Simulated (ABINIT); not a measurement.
**HfS2 (P-3m1): refractive index against wavelength**

The refractive index of HfS2 (P-3m1) along x below the direct gap (1.94 eV on the mesh) is read from one computed spectrum, n = √(Re ε). x, y and z are the Cartesian axes of the input cell.

Cell: a, b, c = 3.640, 3.640, 6.056 Å (primitive vectors), 3 atoms.

Method: ABINIT 10.8.3, PBE, independent particles, k-mesh 12×12×6, Lorentzian half width 0.04 eV.

Launch of the response step: `optic optic.abi`. The run took 7.1 min, its band step included, on 4 threads of AMD EPYC (Zen 3) (shared host).

| wavelength (nm) | photon energy E (eV) | n |
| --- | --- | --- |
| 3000 | 0.413 | 3.2214 |
| 2000 | 0.620 | 3.2508 |
| 1550 | 0.800 | ? |
| 1310 | 0.946 | 3.3283 |
| 1064 | 1.165 | 3.4088 |

In the single-oscillator model n² − 1 = E₀E_d/(E₀² − E²), so 1/(n² − 1) = E₀/E_d − E²/(E₀E_d) is linear in E².

Working, on the rows shown:

| x = E² (eV²) | y = 1/(n² − 1) |
| --- | --- |
| 0.170801 | 0.106639 |
| 0.384302 | 0.104518 |
| 0.895757 | 0.0992302 |
| 1.35784 | 0.0941627 |

Means: x̄ = 0.70218, ȳ = 0.10114. Σ(x − x̄)(y − ȳ) = -0.00894, Σ(x − x̄)² = 0.8508. Slope = -0.00894 / 0.8508 = -0.01051; intercept = ȳ − slope · x̄ = 0.10852. Turned back into n, the line misses the rows shown by at most 0.0019.

Problem. Fill in the last column of the withheld row.

Solution. At x = 0.63984 the line gives y = 0.10179, that is 3.2900. The run gave 3.2881, so the interpolation is off by 0.0019, 1.0 % of the range in the table.

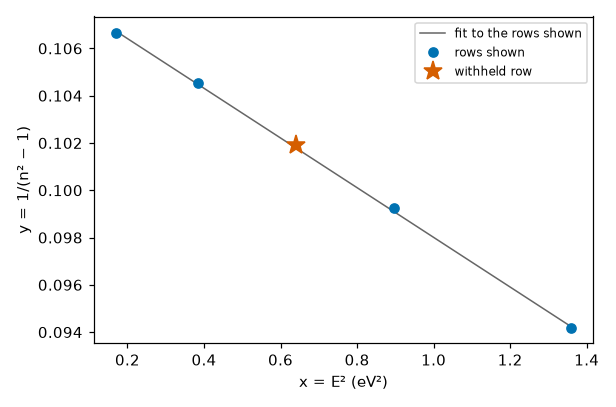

Refitted with all rows, the slope is -0.01052 and the intercept 0.10855. These give E₀ = √(intercept/−slope) = 3.21 eV and E_d = E₀/intercept = 29.6 eV; E₀ is 1.7 times the direct gap. The electronic limit at long wavelengths, without lattice vibrations, is n = √(1 + 1/intercept) = 3.196. Excitons are left out and so are local fields; PBE gaps are as a rule too small. The values come from a sum over the points of one k-mesh and carry its error, which grows as the direct gap shrinks. Spin-orbit coupling is left out.
